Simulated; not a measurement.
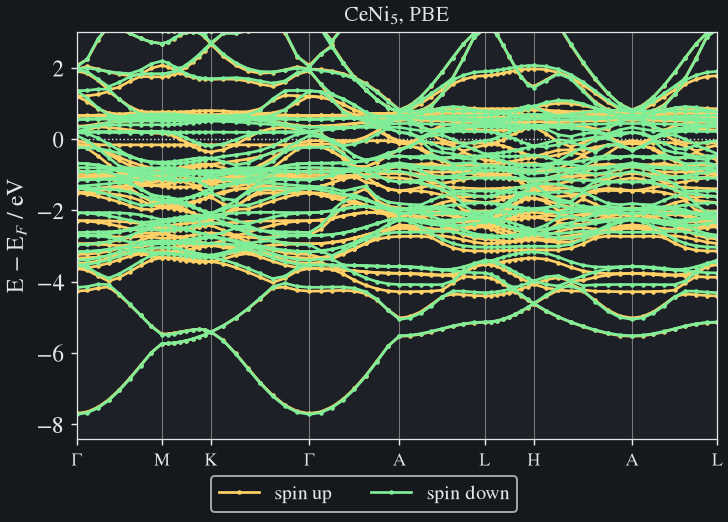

Band structure. Energies are counted from the Fermi level. The path runs straight from each named point to the next.

What lattice type does the k path imply?

Answer. A hexagonal (primitive) lattice: the path Γ–M–K–Γ–A–L–H–A–L runs through the special points of its Brillouin zone.

System: CeNi₅, space group P6/mmm (No. 191), 6 atoms in the cell; a = 4.88 Å, b = 4.88 Å, c = 3.99 Å, α = 90.00°, β = 90.00°, γ = 120.00°.

DFT, PBE, all-electron PAW with datasets made for the crystal, scalar-relativistic, spin-polarised, 7×7×8 k mesh, 320 eV cutoff.

Does this material conduct, going by its bands?

Answer. A metal: bands cross the Fermi level along this path.

Are there flat bands near the Fermi level?

Answer. 10 bands within 1.5 eV of the Fermi level are narrower than 0.3 eV along the path; they lie between −1.2 and 0.7 eV and signal localised states.

Which levels at Γ lie nearest to the Fermi level?

Answer. At Γ the nearest levels lie 0.05 eV below and 0.10 eV above the Fermi level.

The run may have settled in a state above the lowest, so this need not be the ground state. Some starting moments didn't survive the run.

Time and hardware: the run behind this (6 atoms in its input) took 2.7 min (wall time) on 2 threads (processor not recorded). The program was a development build.
